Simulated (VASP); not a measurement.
# Gd2CCl2: the band gap up a ladder of functionals, part 2 of 11

Aim: the band gap of Gd2CCl2 at many levels of theory on one cell, with the cost of each. The start is a cell from a database of measured crystal structures.

VASP 6.6.1, plane waves and PAW; the level of theory is named at each step.

So far: Starting point; Magnetic order: ferromagnetic.

### 2. Magnetic order: ferromagnetic (continued)

Level of this step: PBEsol, DFT+U (Gd f 6 eV), spin-polarised from a ferromagnetic start; plane waves and PAW (Gd, C, Cl) (VASP).

Numbers of over 12 decimals in the logs are rounded to 6 here.

OUTCAR, selected parts (step 2):

```text
ion  position               nearest neighbor table
   1  0.333  0.667  0.355-   3 2.57   3 2.57   3 2.57   5 2.81   5 2.81   5 2.81   2 3.50   2 3.50
                             2 3.50
   2  0.667  0.333  0.645-   3 2.57   3 2.57   3 2.57   4 2.81   4 2.81   4 2.81   1 3.50   1 3.50
                             1 3.50
   3  0.000  0.000  0.500-   1 2.57   2 2.57   2 2.57   1 2.57   2 2.57   1 2.57
   4  0.333  0.667  0.834-   2 2.81   2 2.81   2 2.81
   5  0.667  0.333  0.166-   1 2.81   1 2.81   1 2.81

  LATTYP: Found a hexagonal cell.
 ALAT       =     3.7633000000
 C/A-ratio  =     2.5135652220

 Subroutine GETGRP returns: Found 12 space group operations
 (whereof 12 operations were pure point group operations)

The static configuration has the point symmetry D_3d.

 Found     20 irreducible k-points:

   k-points           NKPTS =     20   k-points in BZ     NKDIM =     20   number of bands    NBANDS=     44

   dimension x,y,z NGX =    28 NGY =   28 NGZ =   70
   dimension x,y,z NGXF=    56 NGYF=   56 NGZF=  140

   ENCUT  =  520.0 eV  38.22 Ry    6.18 a.u.   7.00  7.00 17.59*2*pi/ulx,y,z

   NELECT =      54.0000    total number of electrons

 k-points in reciprocal lattice and weights: Automatic mesh
   0.00000000  0.00000000  0.00000000       0.007
   0.14285714 -0.00000000  0.00000000       0.041
   0.28571429 -0.00000000  0.00000000       0.041
   0.42857143 -0.00000000  0.00000000       0.041
   0.14285714  0.14285714  0.00000000       0.041
   0.28571429  0.14285714  0.00000000       0.082
   0.42857143  0.14285714  0.00000000       0.041
   0.28571429  0.28571429  0.00000000       0.041
   0.00000000  0.00000000  0.33333333       0.014
[...]
0.42857143  0.14285714  0.33333333       0.082
   0.28571429  0.28571429  0.33333333       0.082

atom =   1  type =  1  l = 3

 onsite density matrix

spin component  1

  0.9907  0.0000  0.0000 -0.0010 -0.0000 -0.0000  0.0000
  0.0000  0.9916 -0.0000 -0.0000  0.0007 -0.0000  0.0000
  0.0000 -0.0000  0.9907  0.0000 -0.0000  0.0007  0.0000
 -0.0010 -0.0000  0.0000  0.9907  0.0000  0.0000  0.0000
 -0.0000  0.0007 -0.0000  0.0000  0.9907  0.0000  0.0000
 -0.0000 -0.0000  0.0007  0.0000  0.0000  0.9916  0.0000
  0.0000  0.0000  0.0000  0.0000  0.0000  0.0000  0.9904

spin component  2

  0.0040  0.0000  0.0000 -0.0033  0.0000 -0.0000 -0.0000
  0.0000  0.0068  0.0000 -0.0000  0.0023  0.0000  0.0000
  0.0000  0.0000  0.0039  0.0000  0.0000  0.0023 -0.0000
 -0.0033 -0.0000  0.0000  0.0033 -0.0000  0.0000  0.0000
  0.0000  0.0023  0.0000 -0.0000  0.0039 -0.0000  0.0000
 -0.0000  0.0000  0.0023  0.0000 -0.0000  0.0068  0.0000
 -0.0000  0.0000 -0.0000  0.0000  0.0000  0.0000  0.0035

 occupancies and eigenvectors

  o =  0.0003  v =  0.0000  0.0000  0.0000  0.0000  0.0000  0.0000  0.0000 -0.6666  0.0000  0.0000 -0.7454  0.0000  0.0000 -0.0000      0.0000  0.0000  0.0000  0.0000  0.0000  0.0000  0.0000  0.0000  0.0000  0.0000  0.0000  0.0000  0.0000  0.0000
  o =  0.0026  v =  0.0000  0.0000  0.0000  0.0000  0.0000  0.0000  0.0000 -0.0000 -0.4861  0.0000 -0.0000  0.8739 -0.0000 -0.0000      0.0000  0.0000  0.0000  0.0000  0.0000  0.0000  0.0000  0.0000  0.0000  0.0000  0.0000  0.0000  0.0000  0.0000
  o =  0.0026  v =  0.0000  0.0000  0.0000  0.0000  0.0000  0.0000  0.0000 -0.0000  0.0000  0.8739  0.0000 -0.0000 -0.4861  0.0000      0.0000  0.0000  0.0000  0.0000  0.0000  0.0000  0.0000  0.0000  0.0000  0.0000  0.0000  0.0000  0.0000  0.0000
  o =  0.0035  v =  0.0000  0.0000  0.0000  0.0000  0.0000  0.0000  0.0000 -0.0000  0.0000  0.0000  0.0000 -0.0000 -0.0000 -1.0000      0.0000  0.0000  0.0000  0.0000  0.0000  0.0000  0.0000  0.0000  0.0000  0.0000  0.0000  0.0000  0.0000  0.0000
  o =  0.0070  v =  0.0000  0.0000  0.0000  0.0000  0.0000  0.0000  0.0000 -0.7454  0.0000 -0.0000  0.6666  0.0000 -0.0000  0.0000      0.0000  0.0000  0.0000  0.0000  0.0000  0.0000  0.0000  0.0000  0.0000  0.0000  0.0000  0.0000  0.0000  0.0000
  o =  0.0081  v =  0.0000  0.0000  0.0000  0.0000  0.0000  0.0000  0.0000 -0.0000 -0.8739  0.0000  0.0000 -0.4861  0.0000 -0.0000      0.0000  0.0000  0.0000  0.0000  0.0000  0.0000  0.0000  0.0000  0.0000  0.0000  0.0000  0.0000  0.0000  0.0000
  o =  0.0081  v =  0.0000  0.0000  0.0000  0.0000  0.0000  0.0000  0.0000 -0.0000  0.0000  0.4861  0.0000  0.0000  0.8739  0.0000      0.0000  0.0000  0.0000  0.0000  0.0000  0.0000  0.0000  0.0000  0.0000  0.0000  0.0000  0.0000  0.0000  0.0000
  o =  0.9897  v = -0.7083 -0.0000  0.0000 -0.7059  0.0000  0.0000  0.0000  0.0000  0.0000  0.0000  0.0000  0.0000  0.0000  0.0000      0.0000  0.0000  0.0000  0.0000  0.0000  0.0000  0.0000  0.0000  0.0000  0.0000  0.0000  0.0000  0.0000  0.0000
  o =  0.9903  v =  0.0000 -0.4875 -0.0000 -0.0000  0.8731  0.0000 -0.0000  0.0000  0.0000  0.0000  0.0000  0.0000  0.0000  0.0000      0.0000  0.0000  0.0000  0.0000  0.0000  0.0000  0.0000  0.0000  0.0000  0.0000  0.0000  0.0000  0.0000  0.0000
  o =  0.9903  v =  0.0000  0.0000 -0.8731 -0.0000 -0.0000  0.4875  0.0000  0.0000  0.0000  0.0000  0.0000  0.0000  0.0000  0.0000      0.0000  0.0000  0.0000  0.0000  0.0000  0.0000  0.0000  0.0000  0.0000  0.0000  0.0000  0.0000  0.0000  0.0000
  o =  0.9904  v = -0.0000  0.0000  0.0000 -0.0000 -0.0000  0.0000 -1.0000  0.0000  0.0000  0.0000  0.0000  0.0000  0.0000  0.0000      0.0000  0.0000  0.0000  0.0000  0.0000  0.0000  0.0000  0.0000  0.0000  0.0000  0.0000  0.0000  0.0000  0.0000
  o =  0.9916  v = -0.7059  0.0000 -0.0000  0.7083  0.0000 -0.0000 -0.0000  0.0000  0.0000  0.0000  0.0000  0.0000  0.0000  0.0000      0.0000  0.0000  0.0000  0.0000  0.0000  0.0000  0.0000  0.0000  0.0000  0.0000  0.0000  0.0000  0.0000  0.0000
  o =  0.9920  v = -0.0000  0.8731  0.0000  0.0000  0.4875  0.0000  0.0000  0.0000  0.0000  0.0000  0.0000  0.0000  0.0000  0.0000      0.0000  0.0000  0.0000  0.0000  0.0000  0.0000  0.0000  0.0000  0.0000  0.0000  0.0000  0.0000  0.0000  0.0000
  o =  0.9920  v = -0.0000 -0.0000  0.4875  0.0000 -0.0000  0.8731 -0.0000  0.0000  0.0000  0.0000  0.0000  0.0000  0.0000  0.0000      0.0000  0.0000  0.0000  0.0000  0.0000  0.0000  0.0000  0.0000  0.0000  0.0000  0.0000  0.0000  0.0000  0.0000

atom =   2  type =  1  l = 3

 onsite density matrix

spin component  1

  0.9907 -0.0000  0.0000 -0.0010 -0.0000 -0.0000  0.0000
 -0.0000  0.9916 -0.0000  0.0000  0.0007  0.0000  0.0000
  0.0000 -0.0000  0.9907  0.0000  0.0000  0.0007  0.0000
 -0.0010  0.0000  0.0000  0.9907  0.0000  0.0000 -0.0000
 -0.0000  0.0007  0.0000  0.0000  0.9907 -0.0000  0.0000
 -0.0000  0.0000  0.0007  0.0000 -0.0000  0.9916 -0.0000
  0.0000  0.0000  0.0000 -0.0000  0.0000 -0.0000  0.9904

spin component  2

[...]
o =  0.0070  v =  0.0000  0.0000  0.0000  0.0000  0.0000  0.0000  0.0000 -0.7454 -0.0000 -0.0000  0.6666 -0.0000 -0.0000  0.0000      0.0000  0.0000  0.0000  0.0000  0.0000  0.0000  0.0000  0.0000  0.0000  0.0000  0.0000  0.0000  0.0000  0.0000
  o =  0.0081  v =  0.0000  0.0000  0.0000  0.0000  0.0000  0.0000  0.0000 -0.0000  0.8739  0.0000  0.0000  0.4861  0.0000  0.0000      0.0000  0.0000  0.0000  0.0000  0.0000  0.0000  0.0000  0.0000  0.0000  0.0000  0.0000  0.0000  0.0000  0.0000
  o =  0.0081  v =  0.0000  0.0000  0.0000  0.0000  0.0000  0.0000  0.0000 -0.0000 -0.0000  0.4861  0.0000 -0.0000  0.8739 -0.0000      0.0000  0.0000  0.0000  0.0000  0.0000  0.0000  0.0000  0.0000  0.0000  0.0000  0.0000  0.0000  0.0000  0.0000
  o =  0.9897  v =  0.7083 -0.0000 -0.0000  0.7059  0.0000 -0.0000  0.0000  0.0000  0.0000  0.0000  0.0000  0.0000  0.0000  0.0000      0.0000  0.0000  0.0000  0.0000  0.0000  0.0000  0.0000  0.0000  0.0000  0.0000  0.0000  0.0000  0.0000  0.0000
  o =  0.9903  v = -0.0000 -0.4875  0.0000  0.0000  0.8731 -0.0000 -0.0000  0.0000  0.0000  0.0000  0.0000  0.0000  0.0000  0.0000      0.0000  0.0000  0.0000  0.0000  0.0000  0.0000  0.0000  0.0000  0.0000  0.0000  0.0000  0.0000  0.0000  0.0000
  o =  0.9903  v = -0.0000  0.0000  0.8731  0.0000 -0.0000 -0.4875  0.0000  0.0000  0.0000  0.0000  0.0000  0.0000  0.0000  0.0000      0.0000  0.0000  0.0000  0.0000  0.0000  0.0000  0.0000  0.0000  0.0000  0.0000  0.0000  0.0000  0.0000  0.0000
  o =  0.9904  v =  0.0000  0.0000 -0.0000 -0.0000 -0.0000  0.0000 -1.0000  0.0000  0.0000  0.0000  0.0000  0.0000  0.0000  0.0000      0.0000  0.0000  0.0000  0.0000  0.0000  0.0000  0.0000  0.0000  0.0000  0.0000  0.0000  0.0000  0.0000  0.0000
  o =  0.9916  v = -0.7059 -0.0000 -0.0000  0.7083 -0.0000 -0.0000 -0.0000  0.0000  0.0000  0.0000  0.0000  0.0000  0.0000  0.0000      0.0000  0.0000  0.0000  0.0000  0.0000  0.0000  0.0000  0.0000  0.0000  0.0000  0.0000  0.0000  0.0000  0.0000
  o =  0.9920  v =  0.0000  0.8731 -0.0000 -0.0000  0.4875 -0.0000  0.0000  0.0000  0.0000  0.0000  0.0000  0.0000  0.0000  0.0000      0.0000  0.0000  0.0000  0.0000  0.0000  0.0000  0.0000  0.0000  0.0000  0.0000  0.0000  0.0000  0.0000  0.0000
  o =  0.9920  v =  0.0000 -0.0000 -0.4875 -0.0000 -0.0000 -0.8731 -0.0000  0.0000  0.0000  0.0000  0.0000  0.0000  0.0000  0.0000      0.0000  0.0000  0.0000  0.0000  0.0000  0.0000  0.0000  0.0000  0.0000  0.0000  0.0000  0.0000  0.0000  0.0000

 average (electrostatic) potential at core
       1 -42.2589       2 -42.2589       3 -50.2931       4 -93.4315       5 -93.4315

 E-fermi :   2.4673

 spin component 1
 k-point     1 :       0.0000    0.0000    0.0000
  band No.  band energies     occupation
    ...
     30      -0.6014      1.00000
     31      -0.6014      1.00000
     32       1.3817      1.00000
     33       2.1276      0.99888
     34       2.1276      0.99888
     35       4.6988      0.00000
     36       4.6988      0.00000
     37       4.9624      0.00000
     38       5.9051      0.00000
     39       6.0113      0.00000
    ...

 k-point     2 :       0.1429   -0.0000    0.0000
  band No.  band energies     occupation
    ...
     30      -0.6886      1.00000
     31      -0.6711      1.00000
     32       1.3669      1.00000
     33       1.6655      1.00000
     34       2.0724      0.99963
     35       4.1405      0.00000
     36       5.0891      0.00000
     37       5.1381      0.00000
     38       6.3254      0.00000
     39       6.3865      0.00000
    ...

 k-point     3 :       0.2857   -0.0000    0.0000
  band No.  band energies     occupation
    ...
     30      -0.8603      1.00000
     31      -0.7274      1.00000
     32       1.2288      1.00000
     33       1.4645      1.00000
     34       2.0676      0.99966
     35       3.2888      0.00000
     36       5.7576      0.00000
     37       6.0660      0.00000
     38       6.2807      0.00000
     39       6.5884      0.00000
    ...

 k-point     4 :       0.4286   -0.0000    0.0000
  band No.  band energies     occupation
    ...
     30      -1.0166      1.00000
     31      -0.7900      1.00000
     32       0.9708      1.00000
     33       1.8067      1.00000
     34       2.1196      0.99905
     35       2.7087      0.00793
     36       6.1176      0.00000
     37       6.8774      0.00000
     38       7.1642      0.00000
     39       7.5544      0.00000
    ...

 k-point     5 :       0.1429    0.1429    0.0000
  band No.  band energies     occupation
    ...
     30      -0.7706      1.00000
     31      -0.7427      1.00000
     32       1.3425      1.00000
     33       1.4044      1.00000
     34       1.8699      0.99999
     35       4.1039      0.00000
     36       4.6041      0.00000
     37       6.1121      0.00000
     38       6.4115      0.00000
     39       6.7603      0.00000
    ...

 k-point     6 :       0.2857    0.1429    0.0000
  band No.  band energies     occupation
    ...
     30      -1.0347      1.00000
     31      -0.9328      1.00000
     32       1.0832      1.00000
     33       1.6351      1.00000
     34       1.7357      1.00000
     35       3.6724      0.00000
     36       5.2500      0.00000
     37       6.4828      0.00000
     38       6.7569      0.00000
     39       7.4584      0.00000
    ...

  Total       -1.6279547     -1.6279547     -1.8633598      0.0000000      0.0000000      0.0000000
  in kB      -22.4815151    -22.4815151    -25.7323815      0.0000000      0.0000000      0.0000000
  external PRESSURE =     -23.5651372 kB  Pullay stress =       0.0000000 kB

  energy-cutoff  :      520.00
  volume of cell :      116.02
      direct lattice vectors                 reciprocal lattice vectors
     3.763300000  0.000000000  0.000000000     0.265724231  0.153415957  0.000000000
    -1.881650000  3.259113402  0.000000000     0.000000000  0.306831913  0.000000000
     0.000000000  0.000000000  9.459300000     0.000000000  0.000000000  0.105716068

 POSITION                                       TOTAL-FORCE (eV/Angst)
 -----------------------------------------------------------------------------------
     -0.00000      2.17274      3.35569         0.000000     -0.000000     -0.157791
      1.88165      1.08637      6.10361        -0.000000      0.000000      0.157791
      0.00000      0.00000      4.72965         0.000000      0.000000      0.000000
     -0.00000      2.17274      7.89189        -0.000000      0.000000     -0.395883
      1.88165      1.08637      1.56741         0.000000     -0.000000      0.395883
 -----------------------------------------------------------------------------------
    total drift:                                0.000000     -0.000000      0.000000

  FREE ENERGIE OF THE ION-ELECTRON SYSTEM (eV)
  ---------------------------------------------------
  free  energy   TOTEN  =       -44.3980088190 eV

  energy  without entropy=      -44.3975622111  energy(sigma->0) =      -44.39778552

 total charge
# of ion       s       p       d       f       tot
--------------------------------------------------
    1        2.033   5.626   0.525   6.962  15.146
    2        2.033   5.626   0.525   6.962  15.146
    3        0.862   1.394   0.000   0.000   2.256
    4        1.589   3.519   0.000   0.000   5.108
    5        1.589   3.519   0.000   0.000   5.108
--------------------------------------------------
tot          8.107  19.683   1.050  13.924  42.764

 magnetization (x)
# of ion       s       p       d       f       tot
--------------------------------------------------
    1       -0.004  -0.077   0.058   6.899   6.876
    2       -0.004  -0.077   0.058   6.899   6.876
    3       -0.014  -0.090   0.000   0.000  -0.104
    4       -0.001  -0.023   0.000   0.000  -0.024
    5       -0.001  -0.023   0.000   0.000  -0.024
--------------------------------------------------
tot         -0.025  -0.290   0.117  13.799  13.600

[... 6 further parts left out ...]
```

The gap is read on the k-mesh alone, so it is an upper bound where the band edges lie off the mesh. The PAW data sets were made with PBE, which is usual practice but a small mismatch for other functionals. At this level the cell is under a tension of 2.4 GPa, so at these settings it is away from equilibrium.

Numbers from this step:

| Property | Result |
| --- | --- |
| SCF cycles | 20 |
| electrons | 54 |
| bands | 44 |
| irreducible k-points | 20 |
| symmetry operations | 12 |
| free energy (TOTEN) | -44.40 eV |
| energy at zero smearing | -44.40 eV |
| Fermi energy | 2.467 eV |
| pressure | -2.357 GPa |
| moment of the cell, from the last line of the log | 14.00 μB |
| metallic | no |
| valence top at k | 0.4286, 0, 0.3333 |
| conduction bottom at k | 0.4286, 0, 0 |
| least direct gap at k | 0.4286, 0, 0 |
| gap on the k-mesh | 0.5479 eV |
| least direct gap on the k-mesh | 0.5589 eV |

Spin moment in the PAW sphere by atom:

```csv
atom,spin moment in the PAW sphere (μB)
Gd1,6.88
Gd2,6.88
C3,-0.10
Cl4,-0.02
Cl5,-0.02
```

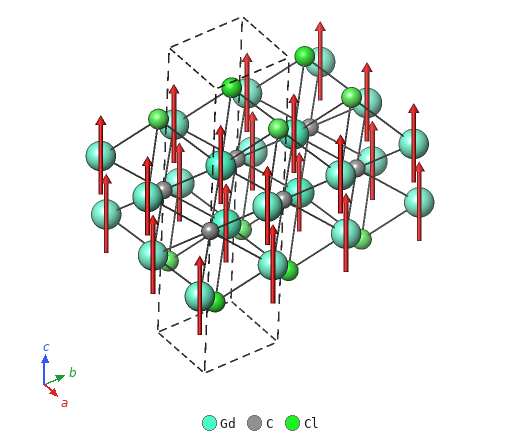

Spin moment in the PAW sphere as arrows, the longest 6.88 μB. Up and down stand for the sign. Arrows give size and sign along the axis of quantisation, drawn up and down the page. 1×2×1 cells are drawn. Some periodic images of atoms are drawn too.

Force by atom:

```csv
atom,x (eV/Å),y (eV/Å),z (eV/Å),size
Gd1,0.000,0.000,-0.158,0.158
Gd2,0.000,0.000,0.158,0.158
C3,0.000,0.000,0.000,0.000
Cl4,0.000,0.000,-0.396,0.396
Cl5,0.000,0.000,0.396,0.396
```

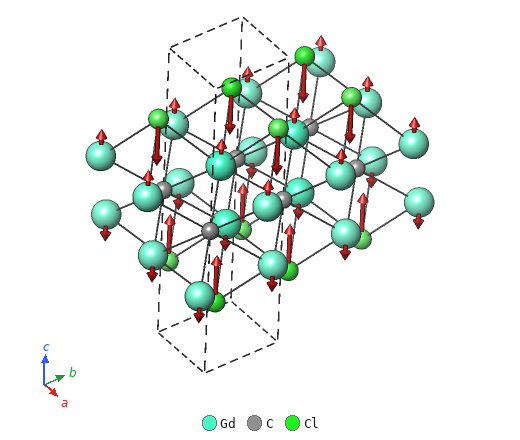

Force as arrows, the longest 0.396 eV/Å. 1×2×1 cells are drawn. Some periodic images of atoms are drawn too.

The run ends ferromagnetic with a largest moment of 6.88 μB, and the mesh shows a gap of 0.55 eV.

Measured cost of this study's runs, whether or not they are used above (VASP, Gd2CCl2, cutoff 520 eV), all on 8 MPI ranks of Intel Xeon 6975P-C (Granite Rapids), shared host:

| run | level | atoms | k-mesh | runs | wall time |
| --- | --- | --- | --- | --- | --- |
| SCF | PBEsol+U, spin-polarised | 5 | 7×7×3 | 2 | 44 to 52 s each |
| SCF | PBEsol+U, spin-polarised | 10 | 7×7×2 | 1 | 3.2 min |
| SCF | PBEsol+U, spin-polarised | 10 | 7×7×3 | 1 | 9.5 min |
| SCF and bands | LDA, spin-polarised | 5 | 4×4×2 | 1 | 2.6 min |
| SCF and bands | PBEsol, spin-polarised | 5 | 4×4×2 | 1 | 2.4 min |
| SCF and bands | r2SCAN, spin-polarised | 5 | 4×4×2 | 1 | 5.6 min |
| SCF and bands | AM05, spin-polarised | 5 | 4×4×2 | 1 | 1.7 min |
| SCF | PBEsol, spin-polarised | 5 | 4×4×2 | 1 | 22 s |
| SCF and bands | HSE06, spin-polarised | 5 | 4×4×2 | 1 | 43 min |
| SCF and bands | B3LYP, spin-polarised | 5 | 4×4×2 | 1 | 53 min |
| SCF and bands | HSE03, spin-polarised | 5 | 4×4×2 | 1 | 36 min |
| SCF and bands | PBEsol, spin-orbit | 5 | 5×5×2 | 1 | 12 min |

(Continued in part 3 of 11.)

[Lines on the potential files, build, host, timing and source positions are cut from VASP's logs without a mark.]

[Logs are printed without paths, hosts, clocks, repeated set-up lines and the standing remarks that a program may print on its own settings, such as how far it seeks lower states.]

[Hosts, paths, dates, database ids (printed as entryN), source tags and the programs' standing remarks are cut or masked in the printed files.]

[A measured line is paired with the nearest computed mode of its activity, which favours agreement.]

[In band tables of VASP the shares of atoms and orbitals are scaled to a sum of 1 inside the atoms' spheres.]
